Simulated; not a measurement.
# How the atoms sit in Sr₂MoO₄

Sr₂MoO₄ (space group I4/mmm, No. 139), a = 3.895 Å and c = 12.920 Å. The picture shows the structure after relaxing cell and atoms with r²SCAN.

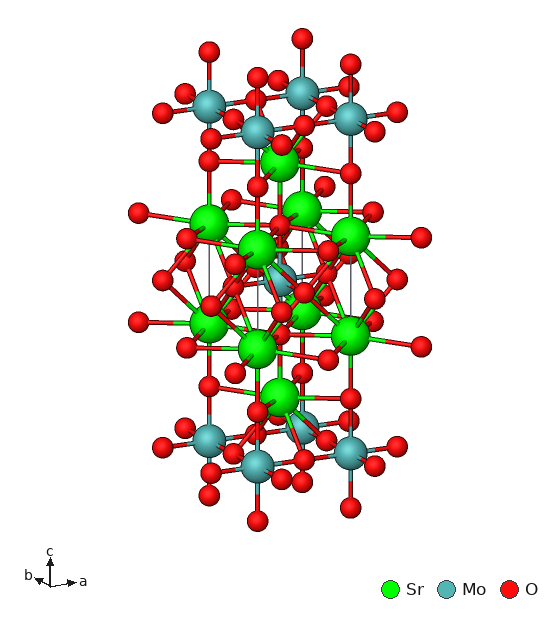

Atoms beyond the cell are drawn where they complete the neighbours of those inside.

## Exercises

1. How many O atoms surround each Sr, and how far away?
2. How many O atoms surround each Mo, and how are they arranged?

## Answers

1. Nine O, one at 2.43 Å and eight at 2.74–2.76 Å.
2. Six O, at the corners of a distorted octahedron, four at 1.95 Å and two at 2.11 Å.

Run time: 52 s on 8 threads of Arm Neoverse V2, shared host (cell relaxation, r2SCAN, Sr2MoO4, 7 atoms, k-mesh 12×12×12, cutoff 500 eV).
